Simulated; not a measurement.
# Fe: single-point calculation

- system: Fe (Im-3m, 1 atom in the cell)
- method: DFT PBE, spin-orbit coupling, plane waves, PAW

The structure derives from an entry of the Crystallography Open Database. Figures and captions count atoms from 1; the log counts them from 0 in places.

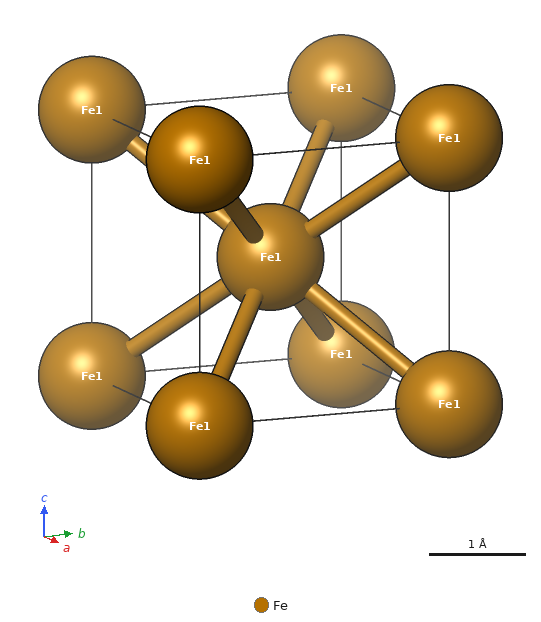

The structure (ball-and-stick view of the cell 2 times as large as that of the calculation, set on its symmetry axes, seen slightly off an axis; atoms are numbered from 1 in the order of the input).

**The input**
```yaml
crystal:
  lattice:
    - [-1.4155932731, 1.4155932731, 1.4155932731]
    - [1.4155932731, -1.4155932731, 1.4155932731]
    - [1.4155932731, 1.4155932731, -1.4155932731]
  atoms:
    - { symbol: Fe, position: [0.0, 0.0, 0.0], spin: 2.5, spin_axis: [0.57735027, 0.57735027, 0.57735027] }
basis:
  ecutwfc: 420
  ecutrho_ratio: 4
kpoints:
  mp_grid: { grid: [22, 22, 22] }
hamiltonian:
  xc: pbe
scf:
  occupations: { method: gaussian, width: 0.05 }
  convergence: { dr2_threshold: 1.0e-10 }
output:
  forces: true
  stress: true
  eigenvalues: true
  populations: true
  hubbard: { sites: [{ species: Fe, l: d }] }
magnetization:
  noncollinear: true
  spin_orbit: true
```

Hardware: 2 threads of Arm Neoverse V1, 24 GiB of memory available, shared host.

Command:
```bash
dft run input.yaml --threads 2 --pin off --max-ram 5120MiB --backend cpu --events-out ev --progress --plain --runs-dir out
```

**Output**
```
Engine: dft, aarch64-unknown-linux-gnu
Pseudopotentials: kind: paw_fr
Pseudopotential: Fe, paw_fr, valence charge 16, recommended cutoff 420 eV (normal), Fe.paw#standard-fr
Functional definition: PBE
  parameter kappa = 0.804
  parameter beta = 0.06672455060314922
  exchange = pbe_x(kappa = kappa, mu = beta*pi^2/3)
  correlation = pbe_c(beta = beta)
Crystal: 1 atoms, lattice volume = 11.347 Å³
Basis set: ecut = 420 eV, 225 PW (Γ), exchange–correlation on 36×36×36 points (8 copies of the dense FFT grid, shifted against one another)
Bands: 24, of which v1, the nominal top of the filled ones, is band 16 counted from 1 (15 counted from 0)
Symmetry: 6 space group operations + 6 with time reversal
Magnetic group: BNS 166.101 (UNI 1331), of the structure as read, at distance tolerance 2.2e-5 Å
k-points: 1024 of 10648 (time reversal used)
Projection manifold: j_resolved (fully-relativistic pseudo-atomic orbitals)
Non-local potential: Fe, projectors of the file, l = 0: 3, l = 1: 4, l = 2: 6, l = 3: 2
PAW form: soft (Blöchl's): semilocal exchange-correlation on the pseudo side does not see the compensation charge
PAW one-centre angular grid: Fe, 590 points (default); XC on 64 Gauss nodes
Initial density: superposition of atomic densities (chi_scale 0.1, normalization cell)
Starting moments: Σ|m| = 2.5 μB on 1 of 1 site
Initial wavefunctions: pseudopotential atomic-orbital guess
Functional: x = pbe(κ = 0.804, μ = 0.2195149727645171), c = pbe(β = 0.06672455060314922)
iter 1 solved again at ethr=2.31e-3 eV; its pass at ethr=3.10e-3 eV (dr2=3.69e-1 eV) is discarded
SCF iter   1: F=—  HF=-4480.586517 eV  |F-HF|=—  |Δ(HF+E_count)|=         —  Δρ=7.38e-2  dr2=3.77e-1  dr2_m=6.09e-2  ethr=2.31e-3  |M|=2.19e0 ∫|m|=2.20e0 μB  |m|>n=0.0e0 m-floor=0.0e0 τ_xc=3.4e-15 mc-row=0.0e0  β_m=0.30  ⟨swp⟩=1.2  Hψ=156431  notcnv=0
preconditioner: auto → none  [metal: Δε(μ)=0.001 eV  Ē_g=10.118 eV  σ=0.050 eV  W_gap=0.01  n_scr=0 (ndim 8)  ℏωp=31.2 eV  f_vac=0.000  D(μ)=0.90/eV (n_scr^D=12)]
SCF iter   2: F=—  HF=-4480.595363 eV  |F-HF|=—  |Δ(HF+E_count)|=   8.85e-3  Δρ=1.98e-2  dr2=4.49e-3  dr2_m=3.05e-2  ethr=2.31e-3  |M|=2.24e0 ∫|m|=2.27e0 μB  |m|>n=0.0e0 m-floor=0.0e0 τ_xc=3.8e-4 mc-row=0.0e0  β_m=0.30  ⟨swp⟩=2.1  Hψ=40503  notcnv=0  defer=17
SCF iter   3: F=—  HF=-4480.629161 eV  |F-HF|=—  |Δ(HF+E_count)|=   3.38e-2  Δρ=1.53e-2  dr2=7.96e-3  dr2_m=1.83e-2  ethr=2.81e-5  |M|=2.21e0 ∫|m|=2.25e0 μB  |m|>n=0.0e0 m-floor=0.0e0 τ_xc=6.5e-4 mc-row=0.0e0  β_m=0.30  ⟨swp⟩=2.1  Hψ=52208  notcnv=0  defer=3059
SCF iter   4: F=—  HF=-4480.648386 eV  |F-HF|=—  |Δ(HF+E_count)|=   1.92e-2  Δρ=1.26e-2  dr2=3.17e-3  dr2_m=1.23e-2  ethr=2.81e-5  |M|=2.20e0 ∫|m|=2.26e0 μB  |m|>n=0.0e0 m-floor=0.0e0 τ_xc=8.4e-4 mc-row=0.0e0  β_m=1.00  ⟨swp⟩=2.1  Hψ=42527  notcnv=0  defer=3074
SCF iter   5: F=—  HF=-4480.671751 eV  |F-HF|=—  |Δ(HF+E_count)|=   2.34e-2  Δρ=3.13e-3  dr2=1.55e-4  dr2_m=7.66e-4  ethr=1.98e-5  |M|=2.18e0 ∫|m|=2.27e0 μB  |m|>n=0.0e0 m-floor=0.0e0 τ_xc=9.0e-4 mc-row=0.0e0  β_m=1.00  ⟨swp⟩=2.0  Hψ=43051  notcnv=0  defer=3082
SCF iter   6: F=—  HF=-4480.677697 eV  |F-HF|=—  |Δ(HF+E_count)|=   5.95e-3  Δρ=2.19e-3  dr2=3.12e-4  dr2_m=8.33e-5  ethr=9.70e-7  |M|=2.17e0 ∫|m|=2.28e0 μB  |m|>n=0.0e0 m-floor=0.0e0 τ_xc=1.0e-3 mc-row=0.0e0  β_m=1.00  ⟨swp⟩=2.2  Hψ=43998  notcnv=0  defer=3037
SCF iter   7: F=—  HF=-4480.680713 eV  |F-HF|=—  |Δ(HF+E_count)|=   3.02e-3  Δρ=4.90e-4  dr2=1.17e-5  dr2_m=1.27e-5  ethr=9.70e-7  |M|=2.16e0 ∫|m|=2.28e0 μB  |m|>n=0.0e0 m-floor=0.0e0 τ_xc=1.1e-3 mc-row=0.0e0  β_m=0.30  ⟨swp⟩=2.0  Hψ=39676  notcnv=0  defer=3034
SCF iter   8: F=—  HF=-4480.682742 eV  |F-HF|=—  |Δ(HF+E_count)|=   2.03e-3  Δρ=4.66e-4  dr2=3.66e-6  dr2_m=1.70e-5  ethr=7.30e-8  |M|=2.16e0 ∫|m|=2.27e0 μB  |m|>n=0.0e0 m-floor=0.0e0 τ_xc=1.2e-3 mc-row=0.0e0  β_m=0.30  ⟨swp⟩=2.0  Hψ=37965  notcnv=0  defer=3034
SCF iter   9: F=—  HF=-4480.683800 eV  |F-HF|=—  |Δ(HF+E_count)|=   1.06e-3  Δρ=4.99e-4  dr2=1.96e-6  dr2_m=1.94e-5  ethr=2.29e-8  |M|=2.16e0 ∫|m|=2.27e0 μB  |m|>n=0.0e0 m-floor=0.0e0 τ_xc=1.3e-3 mc-row=0.0e0  β_m=0.30  ⟨swp⟩=2.2  Hψ=38348  notcnv=0  defer=3034
Mixer restart at iter 9: flushing history
spin-set hold released at iteration 9 (settled: charge residual and site-moment steps within their bounds): the magnetisation degrees of freedom join the quasi-Newton model from the next iteration; the mixer history was flushed
SCF iter  10: F=—  HF=-4480.684344 eV  |F-HF|=—  |Δ(HF+E_count)|=   5.44e-4  Δρ=4.86e-4  dr2=1.10e-6  dr2_m=1.84e-5  ethr=1.22e-8  |M|=2.16e0 ∫|m|=2.27e0 μB  |m|>n=0.0e0 m-floor=0.0e0 τ_xc=1.4e-3 mc-row=0.0e0  β_m=0.65  ⟨swp⟩=2.1  Hψ=38135  notcnv=0  defer=3034
SCF iter  11: F=—  HF=-4480.684958 eV  |F-HF|=—  |Δ(HF+E_count)|=   6.14e-4  Δρ=2.93e-4  dr2=3.65e-7  dr2_m=6.71e-6  ethr=6.89e-9  |M|=2.16e0 ∫|m|=2.27e0 μB  |m|>n=0.0e0 m-floor=0.0e0 τ_xc=1.6e-3 mc-row=0.0e0  β_m=0.82  ⟨swp⟩=3.3  Hψ=47830  notcnv=0  defer=3031
SCF iter  12: F=—  HF=-4480.684964 eV  |F-HF|=—  |Δ(HF+E_count)|=   6.24e-6  Δρ=9.67e-5  dr2=6.72e-7  dr2_m=2.51e-7  ethr=2.28e-9  |M|=2.16e0 ∫|m|=2.27e0 μB  |m|>n=0.0e0 m-floor=0.0e0 τ_xc=1.7e-3 mc-row=0.0e0  β_m=0.91  ⟨swp⟩=2.1  Hψ=38339  notcnv=0  defer=3031
SCF iter  13: F=—  HF=-4480.684966 eV  |F-HF|=—  |Δ(HF+E_count)|=   1.66e-6  Δρ=3.18e-4  dr2=7.22e-6  dr2_m=4.82e-7  ethr=2.28e-9  |M|=2.16e0 ∫|m|=2.27e0 μB  |m|>n=0.0e0 m-floor=0.0e0 τ_xc=1.7e-3 mc-row=0.0e0  β_m=0.60  ⟨swp⟩=2.6  Hψ=40268  notcnv=0  defer=3031  recentre
SCF iter  14: F=—  HF=-4480.684964 eV  |F-HF|=—  |Δ(HF+E_count)|=   1.70e-6  Δρ=1.76e-5  dr2=3.31e-9  dr2_m=2.42e-8  ethr=2.28e-9  |M|=2.16e0 ∫|m|=2.27e0 μB  |m|>n=0.0e0 m-floor=0.0e0 τ_xc=1.7e-3 mc-row=0.0e0  β_m=0.80  ⟨swp⟩=2.3  Hψ=38732  notcnv=0  defer=3031
SCF iter  15: F=—  HF=-4480.684964 eV  |F-HF|=—  |Δ(HF+E_count)|=   3.12e-8  Δρ=1.19e-6  dr2=8.90e-12  dr2_m=1.11e-10  ethr=2.07e-11  |M|=2.16e0 ∫|m|=2.27e0 μB  |m|>n=0.0e0 m-floor=0.0e0 τ_xc=1.7e-3 mc-row=0.0e0  β_m=0.90  ⟨swp⟩=2.1  Hψ=38268  notcnv=0  defer=3031
SCF iter  16: F=-4480.684964 eV  HF=-4480.684964 eV  |F-HF|=5.46e-12  |Δ(HF+E_count)|=  1.67e-10  Δρ=2.31e-7  dr2=1.80e-13  dr2_m=4.16e-12  ethr=1.00e-12  |M|=2.16e0 ∫|m|=2.27e0 μB  |m|>n=0.0e0 m-floor=0.0e0 τ_xc=1.7e-3 mc-row=0.0e0  ⟨swp⟩=8.2  Hψ=98110  notcnv=0
SCF 1 converged in 16 iterations: F = -4480.684964 eV  dr2 = 1.80e-13
  greatest PAW one-centre occupation: 1.000 electrons in one spin orbital (limit 2), on the Fe atom at site 0 (counted from 0), in its partial waves of l = 0
```

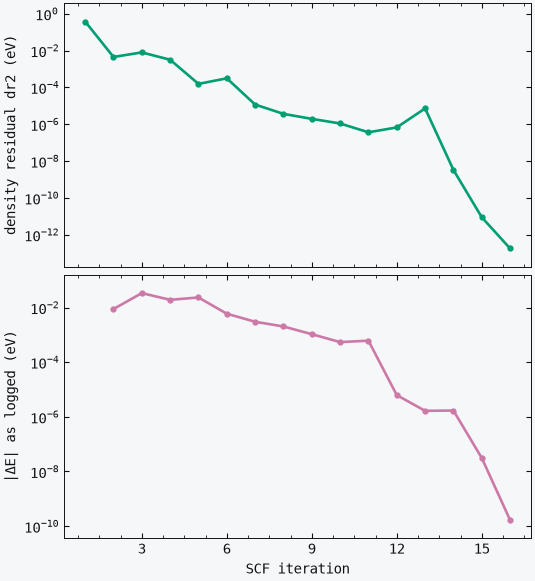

Convergence of the self-consistent field: density residual dr2 and size of the energy change against the SCF iteration. The residual falls unevenly and jumps up by a factor of two or more 2 times on the way down.

```
SCF converged after 16 iterations
Magnetization: |M| = 2.1564 μB,  M = (+1.2450, +1.2450, +1.2450) μB
Absolute magnetization: 2.2707 μB (∫|m|, with the PAW one-centre terms)
  site 0: m = (+1.2715, +1.2715, +1.2715) μB, |m| = 2.2023 μB  (R = 1.01 Å)
Free energy (F): -4480.684964 eV
Harris-Foulkes:  -4480.684964 eV  (|F-HF|=5.46e-12)
Internal energy: -4480.683961 eV  (E = F + TS)
E sigma→0 (E₀):  -4480.684463 eV
Entropy (-TS):   -0.001003 eV (-1.003 meV/atom)
Fermi energy:    18.553096 eV
--- Per-component energies (eV) ---
  E_band       = -211.397724
  E_kinetic    = 350.548312
  E_local      = -2062.274348  (includes V_loc(G=0)·N_el)
  E_nonlocal   = 218.187267
  E_hartree    = 866.319393
  E_xc         = -117.957665
  E_vxc        = -151.898298  (∫ρ·V_xc dr)
  E_paw        = -1366.299862  (= ΣΔE_a)
  E_vpaw       = -298.600455  (= ΣTr[D̂ρ^β])
  E_aug_tail   = 0.000990  (compensation charges beyond the density's cutoff)
  E_ewald      = -2369.208048
  E_smearing   = -0.001003  (= −TS)
  E_closure    = -0.000000  (closes the sum)
  Σ components = -4480.684964   (vs F -4480.684964, Δ=0.00e0)
--- Forces (eV/Å), atoms counted from 1 ---
  atom   1  Fe    -0.00000000     0.00000000     0.00000000
  max |Σ_I F_I| component: 7.23e-19 eV/Å
--- Stress (GPa, compression-positive) ---
       -0.123160      -0.003637      -0.003637
       -0.003637      -0.123160      -0.003637
       -0.003637      -0.003637      -0.123160
  P = ⅓ Tr σ = -0.1232 GPa (-1.232 kbar)
--- Band table (eV; the first three rows and the last of 1024) ---
  k-point 0: bands = ["-69.5119", "-66.9073", "-36.0018", "-35.5520", "-34.7980", "-33.0333", "-32.5884", "-32.2380", "10.0253", "10.1763", "16.2363", "16.2662", "16.2950", "17.4771", "17.4776", "18.1127", "18.1416", "18.1649", "20.2392", "20.2392", "42.7286", "42.7289", "42.7291", "42.9348"]
  k-point 1: bands = ["-69.5102", "-66.9056", "-36.0042", "-35.5582", "-34.8004", "-33.0363", "-32.5957", "-32.2407", "10.1118", "10.2634", "16.2249", "16.2766", "16.3168", "17.4532", "17.4793", "18.0964", "18.1457", "18.1937", "20.2066", "20.2412", "42.2997", "42.4201", "42.6531", "42.7184"]
  k-point 2: bands = ["-69.5055", "-66.9005", "-36.0115", "-35.5762", "-34.8074", "-33.0455", "-32.6169", "-32.2483", "10.3675", "10.5214", "16.1668", "16.2586", "16.4507", "17.3917", "17.4851", "18.0224", "18.1194", "18.3405", "20.1206", "20.2479", "41.1170", "41.1810", "42.3682", "42.4797"]
  k-point 1023: bands = ["-69.3735", "-66.7578", "-36.2876", "-35.8448", "-35.1053", "-33.3585", "-32.9214", "-32.5771", "13.6804", "13.6804", "15.4903", "15.4903", "18.6844", "18.7189", "18.7542", "20.8336", "20.8694", "20.9052", "28.2590", "28.3239", "28.4775", "28.6338", "28.6971", "28.7458"]
--- Löwdin populations: 1 site ---
  site symbol       q [e]
     0     Fe     15.7787
  spilling = 0.013828 (of n_electrons = 16.000000)
--- Occupation matrices: 1 shell (Löwdin-built; ε = 2.00e-2, provisional) ---
  Fe0 d_3D: site group Oh (m-3m)
  Fe0 d_3D spinor Tr n = 6.8802  λ = 0.336 0.336 0.533 0.543 0.554 0.879 0.883 0.885 0.965 0.965  [2× z2 0.50 (Eg 1.00) G3/2g(1.00) | 3× xz 0.33 (T2g 1.00) G3/2g(0.65) | 3× xz 0.33 (T2g 1.00) G3/2g(0.68) | 2× z2 0.50 (Eg 1.00) G3/2g(1.00)]
  Tr n, λ and their labels are of the run-group-symmetrised matrices; stabiliser: 12 of 96 elements of G0×{1,Θ} (closed), max defect 2.6e-15 at τ = 4.2e-3
```

**File populations.tsv**
```
# site	symbol	l	j	q
# orbitals = lowdin
# n_electrons = 16.000000
# spilling = 0.013828
0	Fe	0_3S	0.5	1.985565
0	Fe	0_4S	0.5	0.916728
0	Fe	1_3P	0.5	1.998821
0	Fe	1_3P	1.5	3.997430
0	Fe	2_3D	1.5	2.807413
0	Fe	2_3D	2.5	4.072788
```

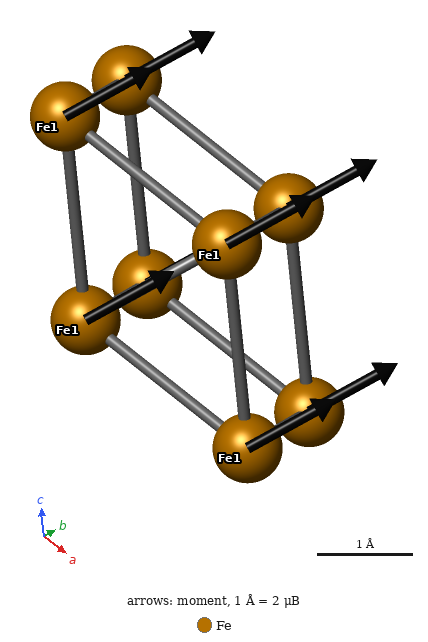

Magnetic moments of the sites as black arrows (ball-and-stick view of the cell of the calculation, seen slightly off an axis; atoms are numbered from 1 in the order of the input); small moments hardly show. Site moments: Fe1 (2.14 μB). They are counted near the atoms and needn't add up to the moment of the cell.

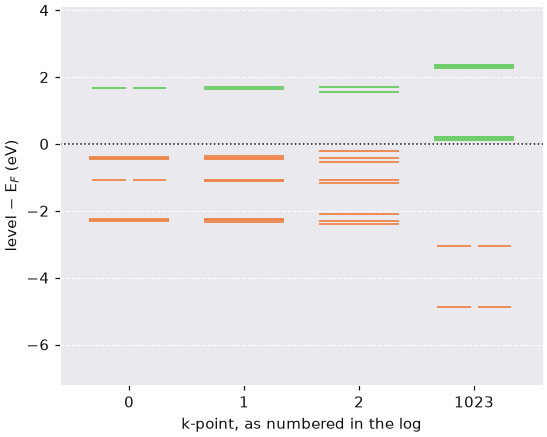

Kohn–Sham levels near the Fermi level (dotted) at the few k-points that the log prints; levels within 0.02 eV of each other stand side by side. The system is metallic on the full mesh.

**Results in brief**

| quantity | value |
| --- | --- |
| outcome | converged |
| space group (tolerance 0.01 Å) | Im-3m (229) |
| electrons treated | 16 |
| free energy | −4480.6850 eV |
| Fermi energy | 18.553 eV |
| gap on the k-point mesh | none (metallic) |
| net moment of the cell | 2.16 μB |
| integrated absolute moment | 2.27 μB |
| pressure | −0.12 GPa |
| largest force (length of the vector) | under 0.001 eV/Å |
| wall time | 71 s (CPU time 2.4 min) |
| peak memory | 0.84 GiB |
